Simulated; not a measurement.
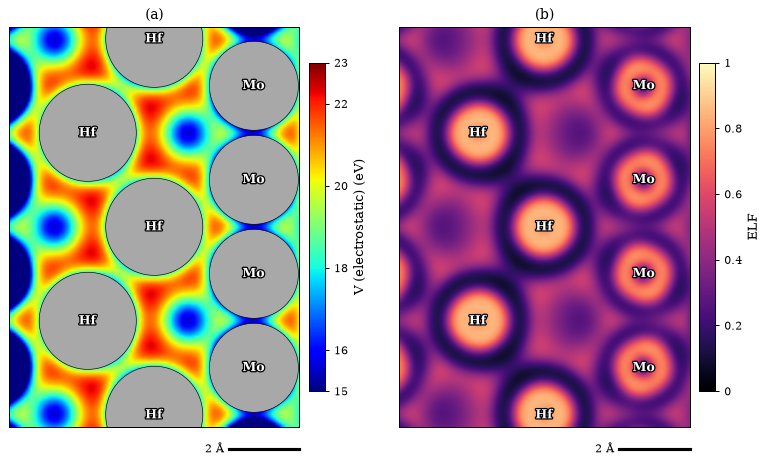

Figure. HfMo$_{2}$. (a) electrostatic potential (local pseudopotential plus Hartree) felt by an electron; (b) ELF on the (011) plane of the conventional cell. Grey discs cover the atomic cores in the potential map.

Space group Fd-3m; computed without spin polarisation.

The calculation used DFT PBE, scalar-relativistic, plane waves, PAW.

Core electrons are frozen (PAW), and the valence fields are smoothed inside the atomic spheres.

Q: What do the fields say about this system?

A:
- The section cuts through Hf and Mo sites.
- Mo–Mo (2.68 Å): the ELF is about 0.25 at the midpoint (no localised pair shows between them).
- Hf–Mo (3.14 Å): the ELF is about 0.30 at the midpoint (no localised pair shows between them).
- Hf–Hf (3.28 Å): the ELF is about 0.20 at the midpoint: no localised pair shows between them.
- The features right at Hf and Mo lie inside the PAW spheres, where the map follows smoothed inner orbitals and isn't to be read closely.
- Outside the cores the potential energy rises away from the atoms and is highest about 1.8 Å from the nearest atoms; its zero is arbitrary.

The PBE cell relaxation behind this (6 atoms in its input) took 31 s of wall time on 2 threads (processor not recorded). The command was `dft run input.yaml --threads 2 --pin off --max-ram 5120MiB --backend cpu --events-out ev --progress --plain --runs-dir out`. The program was a development build.
